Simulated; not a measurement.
# Bands of CdSe along high-symmetry lines

Cadmoselite (CdSe) (space group P6₃mc, No. 186); a = 4.300 Å and c = 7.020 Å. These bands were computed with r²SCAN and spin–orbit coupling (a plane-wave cutoff of 500 eV and 6 × 6 × 4 k-points). Dots are the computed points. Zero is the top of the valence band.

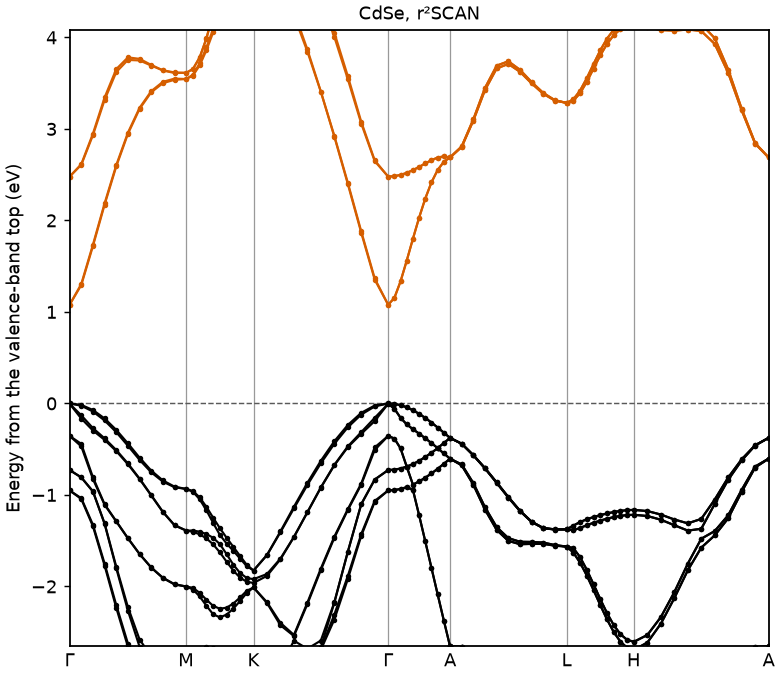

Both band edges lie at Γ on this path. The smallest gap on the path, 1.08 eV, is a vertical one to within 0.01 eV.

| point | highest filled (eV) | lowest empty (eV) | difference (eV) |
| --- | --- | --- | --- |
| Γ | 0.00 | 1.08 | 1.08 |
| M | −0.93 | 3.55 | 4.48 |
| K | −1.83 | 4.54 | 6.37 |
| A | −0.38 | 2.69 | 3.06 |
| L | −1.38 | 3.28 | 4.66 |
| H | −1.16 | 4.13 | 5.30 |

Some of these levels lie outside the frame of the plot.

Cost of the run (SCF and bands, r2SCAN, spin-orbit, CdSe, 4 atoms, k-mesh 6×6×4, cutoff 500 eV): 16 s of wall time on 1 × NVIDIA H100 80GB HBM3 (shared by up to 6 runs) with 3 threads of AMD EPYC 7R13 (Zen 3), shared host.
